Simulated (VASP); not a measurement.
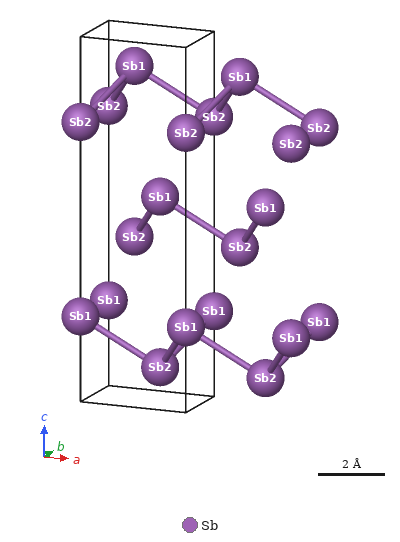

Fig. 1: The structure as given in the input (ball-and-stick view of the cell 3 times as large as that of the calculation, set on its symmetry axes, repeated 2 × 1 × 1, seen slightly off an axis; atoms are numbered from 1 in the order of the input). Near neighbours in the crystal (not all of them lie inside the picture): Sb has 3 Sb at 2.90 Å.

**Run report: Sb, geometry relaxation (part 1 of 3)**

Sb (2 atoms in the cell), computed with Kohn-Sham DFT of a periodic cell, r2SCAN with rVV10, VASP PAW PBE potentials, recommended, no spin polarisation (VASP 6.6.1).

The structure derives from an entry of the Crystallography Open Database.

**INCAR**
```
  ALGO = Normal
  BPARAM = 11.95
  CPARAM = 0.0093
  EDIFF = 1E-7
  EDIFFG = -0.005
  ENCUT = 600
  IBRION = 2
  ISIF = 3
  ISMEAR = 0
  IVDW_NL = 2
  LASPH = T
  LCHARG = F
  LMIXTAU = T
  LREAL = F
  LUSE_VDW = T
  LWAVE = F
  METAGGA = R2SCAN
  NELM = 60
  NSW = 90
  PREC = Accurate
  SIGMA = 0.1
```

**KPOINTS**
```
k-points
0
Gamma
  12 12 12
```

**POSCAR**
```
Sb
1.0
    2.1506000000      1.2416494900      3.7440000000
   -2.1506000000      1.2416494900      3.7440000000
    0.0000000000     -2.4832989800      3.7440000000
Sb
2
Direct
    0.2336400000      0.2336400000      0.2336400000
    0.7663600000      0.7663600000      0.7663600000
```

Run as:
```bash
cat potpaw_PBE.64/Sb/POTCAR > POTCAR
mpirun -np 1 vasp_std > vasp.out
```

**OSZICAR**
```
N       E                     dE             d eps       ncg     rms          rms(c)
DAV:   1     0.370995847110E+00    0.37100E+00   -0.42384E+03  3402   0.103E+03
DAV:   2    -0.503488310578E+02   -0.50720E+02   -0.49646E+02  4692   0.135E+02
DAV:   3    -0.522779550763E+02   -0.19291E+01   -0.18848E+01  4077   0.320E+01
DAV:   4    -0.522957297331E+02   -0.17775E-01   -0.17769E-01  4232   0.344E+00
DAV:   5    -0.522958578759E+02   -0.12814E-03   -0.12814E-03  3980   0.306E-01    0.268E+00
DAV:   6    -0.510402810863E+02    0.12556E+01   -0.22989E-01  3436   0.405E+00    0.196E+00
DAV:   7    -0.511115701676E+02   -0.71289E-01   -0.62647E-02  3414   0.344E+00    0.815E-01
DAV:   8    -0.510610377902E+02    0.50532E-01   -0.66148E-02  3420   0.296E+00    0.221E-01
DAV:   9    -0.510743217093E+02   -0.13284E-01   -0.32227E-03  3514   0.579E-01    0.134E-01
DAV:  10    -0.510756221777E+02   -0.13005E-02   -0.20439E-04  3739   0.136E-01    0.909E-02
DAV:  11    -0.510793248251E+02   -0.37026E-02   -0.48954E-03  3545   0.727E-01    0.148E-02
DAV:  12    -0.510797399651E+02   -0.41514E-03   -0.19926E-04  3568   0.146E-01    0.165E-02
DAV:  13    -0.510797370781E+02    0.28870E-05   -0.17231E-06  4401   0.122E-02    0.180E-02
DAV:  14    -0.510797665162E+02   -0.29438E-04   -0.97693E-06  3574   0.287E-02    0.165E-02
DAV:  15    -0.510797867487E+02   -0.20233E-04   -0.26258E-05  3479   0.483E-02    0.975E-03
DAV:  16    -0.510797873764E+02   -0.62768E-06   -0.18394E-06  4084   0.110E-02    0.586E-03
DAV:  17    -0.510797873906E+02   -0.14161E-07   -0.29528E-08  1754   0.159E-03
   1 F= -.51079787E+02 E0= -.51079506E+02  d E =-.510798E+02
       N       E                     dE             d eps       ncg     rms          rms(c)
DAV:   1    -0.510910905135E+02   -0.11303E-01   -0.61689E-01  3721   0.445E+00    0.611E-01
DAV:   2    -0.510853830426E+02    0.57075E-02   -0.18943E-02  3548   0.110E+00    0.374E-01
DAV:   3    -0.510816320574E+02    0.37510E-02   -0.79735E-03  3422   0.645E-01    0.483E-02
DAV:   4    -0.510821906390E+02   -0.55858E-03   -0.67086E-04  3714   0.184E-01    0.510E-02
DAV:   5    -0.510821041421E+02    0.86497E-04   -0.16472E-04  3446   0.141E-01    0.158E-02
DAV:   6    -0.510821392926E+02   -0.35150E-04   -0.13245E-04  3405   0.156E-01    0.477E-03
DAV:   7    -0.510821838291E+02   -0.44537E-04   -0.35997E-05  3407   0.946E-02    0.522E-03
DAV:   8    -0.510821833570E+02    0.47212E-06   -0.65184E-06  3425   0.426E-02    0.795E-04
DAV:   9    -0.510821865378E+02   -0.31808E-05   -0.23453E-06  3427   0.263E-02    0.216E-04
DAV:  10    -0.510821867632E+02   -0.22547E-06   -0.19675E-07  3517   0.710E-03    0.146E-04
DAV:  11    -0.510821869004E+02   -0.13714E-06   -0.26055E-08  1717   0.273E-03    0.436E-05
DAV:  12    -0.510821868958E+02    0.45484E-08   -0.21338E-09  1707   0.656E-04
   2 F= -.51082187E+02 E0= -.51081861E+02  d E =-.239951E-02
       N       E                     dE             d eps       ncg     rms          rms(c)
DAV:   1    -0.510885946458E+02   -0.64077E-02   -0.12859E-01  3707   0.206E+00    0.277E-01
DAV:   2    -0.510874656742E+02    0.11290E-02   -0.35890E-03  3531   0.490E-01    0.169E-01
DAV:   3    -0.510866902856E+02    0.77539E-03   -0.16618E-03  3478   0.292E-01    0.236E-02
DAV:   4    -0.510868094166E+02   -0.11913E-03   -0.12345E-04  3634   0.805E-02    0.244E-02
DAV:   5    -0.510867943125E+02    0.15104E-04   -0.35117E-05  3436   0.702E-02    0.677E-03
DAV:   6    -0.510868056144E+02   -0.11302E-04   -0.31046E-05  3404   0.794E-02    0.196E-03
DAV:   7    -0.510868156704E+02   -0.10056E-04   -0.77450E-06  3409   0.441E-02    0.229E-03
DAV:   8    -0.510868155790E+02    0.91419E-07   -0.11784E-06  3435   0.180E-02    0.304E-04
DAV:   9    -0.510868161769E+02   -0.59787E-06   -0.42721E-07  3451   0.113E-02    0.945E-05
DAV:  10    -0.510868161535E+02    0.23389E-07   -0.40139E-08  1725   0.330E-03
   3 F= -.51086816E+02 E0= -.51086509E+02  d E =-.702876E-02
       N       E                     dE             d eps       ncg     rms          rms(c)
DAV:   1    -0.510868156195E+02    0.55735E-06   -0.73869E-05  3703   0.492E-02    0.665E-03
DAV:   2    -0.510868147280E+02    0.89149E-06   -0.21184E-06  3535   0.118E-02    0.406E-03
DAV:   3    -0.510868136408E+02    0.10872E-05   -0.94139E-07  3470   0.690E-03    0.554E-04
DAV:   4    -0.510868135929E+02    0.47950E-07   -0.66442E-08  1844   0.193E-03
   4 F= -.51086814E+02 E0= -.51086506E+02  d E =-.702620E-02
       N       E                     dE             d eps       ncg     rms          rms(c)
DAV:   1    -0.510868744186E+02   -0.60778E-04   -0.13822E-03  3484   0.234E-01    0.129E-02
DAV:   2    -0.510868787217E+02   -0.43031E-05   -0.46426E-05  3774   0.572E-02    0.807E-03
DAV:   3    -0.510868774925E+02    0.12292E-05   -0.28066E-06  3785   0.121E-02    0.248E-03
DAV:   4    -0.510868771760E+02    0.31652E-06   -0.70396E-07  3689   0.759E-03    0.117E-03
DAV:   5    -0.510868769520E+02    0.22401E-06   -0.21879E-07  3411   0.721E-03    0.680E-04
DAV:   6    -0.510868769383E+02    0.13681E-07   -0.14188E-07  3036   0.604E-03
   5 F= -.51086877E+02 E0= -.51086573E+02  d E =-.633454E-04
       N       E                     dE             d eps       ncg     rms          rms(c)
DAV:   1    -0.510869175696E+02   -0.40618E-04   -0.51343E-03  3484   0.451E-01    0.247E-02
DAV:   2    -0.510869329779E+02   -0.15408E-04   -0.17281E-04  3784   0.111E-01    0.156E-02
DAV:   3    -0.510869282558E+02    0.47220E-05   -0.10326E-05  3777   0.235E-02    0.487E-03
DAV:   4    -0.510869272037E+02    0.10522E-05   -0.24374E-06  3714   0.122E-02    0.228E-03
DAV:   5    -0.510869266853E+02    0.51836E-06   -0.55284E-07  3420   0.107E-02    0.125E-03
DAV:   6    -0.510869268409E+02   -0.15558E-06   -0.24363E-07  3406   0.739E-03    0.254E-04
DAV:   7    -0.510869268399E+02    0.10249E-08   -0.22743E-08  1706   0.209E-03
   6 F= -.51086927E+02 E0= -.51086630E+02  d E =-.113247E-03
       N       E                     dE             d eps       ncg     rms          rms(c)
DAV:   1    -0.510869430885E+02   -0.16248E-04   -0.10797E-03  3609   0.200E-01    0.119E-02
DAV:   2    -0.510869462391E+02   -0.31506E-05   -0.35800E-05  3488   0.487E-02    0.792E-03
DAV:   3    -0.510869479374E+02   -0.16984E-05   -0.57594E-06  3902   0.184E-02    0.131E-03
DAV:   4    -0.510869482005E+02   -0.26305E-06   -0.52841E-07  3514   0.614E-03    0.680E-04
DAV:   5    -0.510869481807E+02    0.19796E-07   -0.22700E-07  2887   0.411E-03
   7 F= -.51086948E+02 E0= -.51086650E+02  d E =-.213408E-04
       N       E                     dE             d eps       ncg     rms          rms(c)
DAV:   1    -0.510869484940E+02   -0.29352E-06   -0.24548E-06  3729   0.991E-03    0.512E-04
DAV:   2    -0.510869485459E+02   -0.51931E-07   -0.86758E-08  1891   0.260E-03
   8 F= -.51086949E+02 E0= -.51086651E+02  d E =-.217061E-04
       N       E                     dE             d eps       ncg     rms          rms(c)
DAV:   1    -0.510869689110E+02   -0.20417E-04   -0.10002E-03  3547   0.182E-01    0.151E-02
DAV:   2    -0.510869630408E+02    0.58702E-05   -0.32283E-05  3510   0.456E-02    0.970E-03
DAV:   3    -0.510869616144E+02    0.14264E-05   -0.13696E-05  3816   0.261E-02    0.199E-03
DAV:   4    -0.510869615551E+02    0.59324E-07   -0.11362E-06  3531   0.851E-03    0.138E-03
DAV:   5    -0.510869612062E+02    0.34887E-06   -0.60848E-07  3441   0.684E-03    0.707E-04
DAV:   6    -0.510869613778E+02   -0.17153E-06   -0.20292E-07  2732   0.436E-03    0.210E-04
DAV:   7    -0.510869613942E+02   -0.16470E-07   -0.17808E-08  1706   0.165E-03
   9 F= -.51086961E+02 E0= -.51086660E+02  d E =-.128483E-04
```

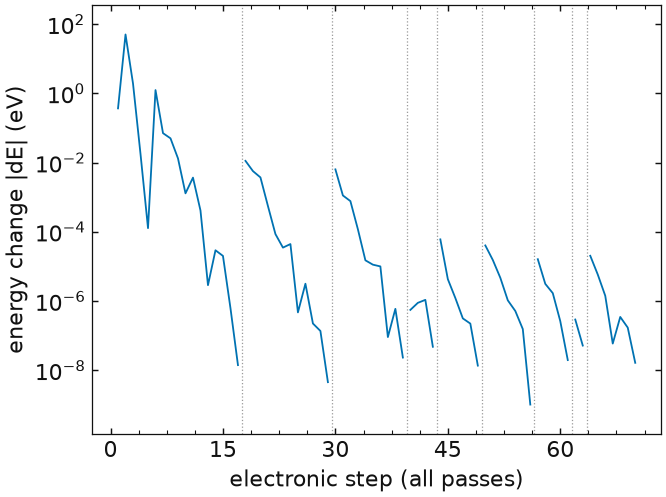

Fig. 2: Convergence of the self-consistent field: energy change |dE| against the electronic step. Each stretch between dotted lines is the SCF of one geometry step of a relaxation. The 9 ionic steps take 2 to 17 electronic steps each. The density is held fixed in the first few steps, and dE rises again when its update begins.

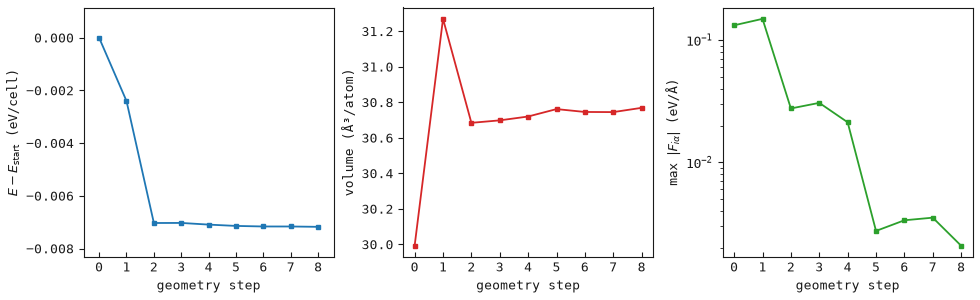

Fig. 3: Progress of the relaxation, step by step (steps are counted from 0).

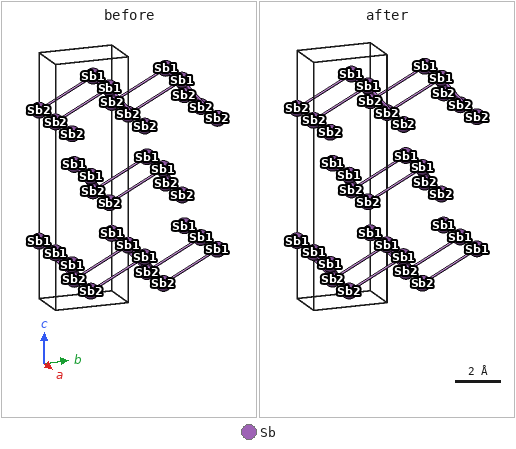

Fig. 4: Before (left) and after (right) the relaxation, at one scale (ball-and-stick view of the cell 3 times as large as that of the calculation, set on its symmetry axes, repeated 2 × 2 × 1, seen at an oblique angle). After 8 geometry steps the energy has fallen by 7.2 meV per cell of the calculation. Largest force component: 0.13 eV/Å at the start, 0.0021 eV/Å at the end. No atom moves by more than 0.005 Å relative to the cell. Cell: a = b 4.301 → 4.337 Å (+0.8 %), c 11.232 → 11.332 Å (+0.9 %). Volume +2.6 %. Distances before and after: Sb1–Sb2 2.903 → 2.928 Å. The space group stays R-3m (No. 166). (Atoms are counted from 1 in the order of the input.)

**Parts of OUTCAR**
```
BPARAM = 11.95
   EDIFF = 1E-7
   EDIFFG = -0.005
   ENCUT = 600
   IBRION = 2
   ISIF = 3
   ISMEAR = 0
   IVDW_NL = 2
   LASPH = T
   LREAL = F
   METAGGA = R2SCAN
   NELM = 60
   NSW = 90
   PREC = Accurate

 ion  position               nearest neighbor table
   1  0.234  0.234  0.234-   2 2.90   2 2.90   2 2.90   2 3.34   2 3.34   2 3.34
   2  0.766  0.766  0.766-   1 2.90   1 2.90   1 2.90   1 3.34   1 3.34   1 3.34

  LATTYP: Found a trigonal (rhomboedric) cell.
 ALAT       =     4.4926951617
 COS(alpha) =     0.5417152821

  Lattice vectors:

 A1 = (   2.1506000000,   1.2416494900,   3.7440000000)
 A2 = (  -2.1506000000,   1.2416494900,   3.7440000000)
 A3 = (   0.0000000000,  -2.4832989800,   3.7440000000)

Analysis of symmetry for initial positions (statically):
=====================================================================
 Subroutine PRICEL returns:
 Original cell was already a primitive cell.

 Routine SETGRP: Setting up the symmetry group for a
 trigonal (rhombohedral) supercell.

 Subroutine GETGRP returns: Found 12 space group operations
 (whereof 12 operations were pure point group operations)
 out of a pool of 12 trial point group operations.

The static configuration has the point symmetry D_3d.

Analysis of symmetry for dynamics (positions and initial velocities):
=====================================================================
 Subroutine PRICEL returns:
 Original cell was already a primitive cell.

 Routine SETGRP: Setting up the symmetry group for a
 trigonal (rhombohedral) supercell.

 Subroutine GETGRP returns: Found 12 space group operations
 (whereof 12 operations were pure point group operations)
 out of a pool of 12 trial point group operations.

The dynamic configuration has the point symmetry D_3d.

 Subroutine INISYM returns: Found 12 space group operations
 (whereof 12 operations are pure point group operations),
 and found     1 'primitive' translations

----------------------------------------------------------------------------------------

                                     Primitive cell

  volume of cell :      59.9854

  direct lattice vectors                    reciprocal lattice vectors
     2.150600000  1.241649490  3.744000000     0.232493258  0.134230045  0.089031339
    -2.150600000  1.241649490  3.744000000    -0.232493258  0.134230045  0.089031339
     0.000000000 -2.483298980  3.744000000     0.000000000 -0.268460090  0.089031339

  length of vectors
     4.492695162  4.492695162  4.492695163     0.282838115  0.282838115  0.282838115

  position of ions in fractional coordinates (direct lattice)
     0.233640000  0.233640000  0.233640000
     0.766360000  0.766360000  0.766360000

  ion indices of the primitive-cell ions
   primitive index   ion index
                 1           1
                 2           2

----------------------------------------------------------------------------------------

 KPOINTS: k-points

Automatic generation of k-mesh.
 Grid dimensions read from file:
 generate k-points for:   12   12   12

 Generating k-lattice:

  Cartesian coordinates                     Fractional coordinates (reciprocal lattice)
     0.019374438  0.011185837  0.007419278     0.083333333  0.000000000  0.000000000
    -0.019374438  0.011185837  0.007419278     0.000000000  0.083333333  0.000000000
     0.000000000 -0.022371674  0.007419278     0.000000000  0.000000000  0.083333333

  Length of vectors
     0.023569843  0.023569843  0.023569843

  Shift w.r.t. Gamma in fractional coordinates (k-lattice)
     0.000000000  0.000000000  0.000000000

 Subroutine IBZKPT returns following result:
 ===========================================

 Found    189 irreducible k-points:

 Following reciprocal coordinates:
            Coordinates               Weight
  0.000000  0.000000  0.000000      1.000000
  0.083333 -0.000000 -0.000000      6.000000
  0.166667 -0.000000  0.000000      6.000000
  0.250000 -0.000000  0.000000      6.000000
  0.333333 -0.000000  0.000000      6.000000
  0.416667  0.000000  0.000000      6.000000
  0.500000 -0.000000  0.000000      3.000000
  0.083333  0.083333 -0.000000      6.000000
  0.166667  0.083333  0.000000     12.000000
  0.250000  0.083333  0.000000     12.000000
  0.333333  0.083333  0.000000     12.000000
  0.416667  0.083333  0.000000     12.000000
  0.500000  0.083333 -0.000000     12.000000
 -0.416667  0.083333 -0.000000     12.000000
 -0.333333  0.083333  0.000000     12.000000
 -0.250000  0.083333  0.000000     12.000000
 -0.166667  0.083333  0.000000     12.000000
 -0.083333  0.083333  0.000000      6.000000
  0.166667  0.166667  0.000000      6.000000
  0.250000  0.166667  0.000000     12.000000
  0.333333  0.166667  0.000000     12.000000
  0.416667  0.166667  0.000000     12.000000
  0.500000  0.166667  0.000000     12.000000
 -0.416667  0.166667 -0.000000     12.000000
 [... further k-points ...]
```

The VASP run behind this (2 atoms in its input) took 30 min on one MPI rank of Intel Xeon Platinum 8488C (Sapphire Rapids). The host was shared with other jobs.
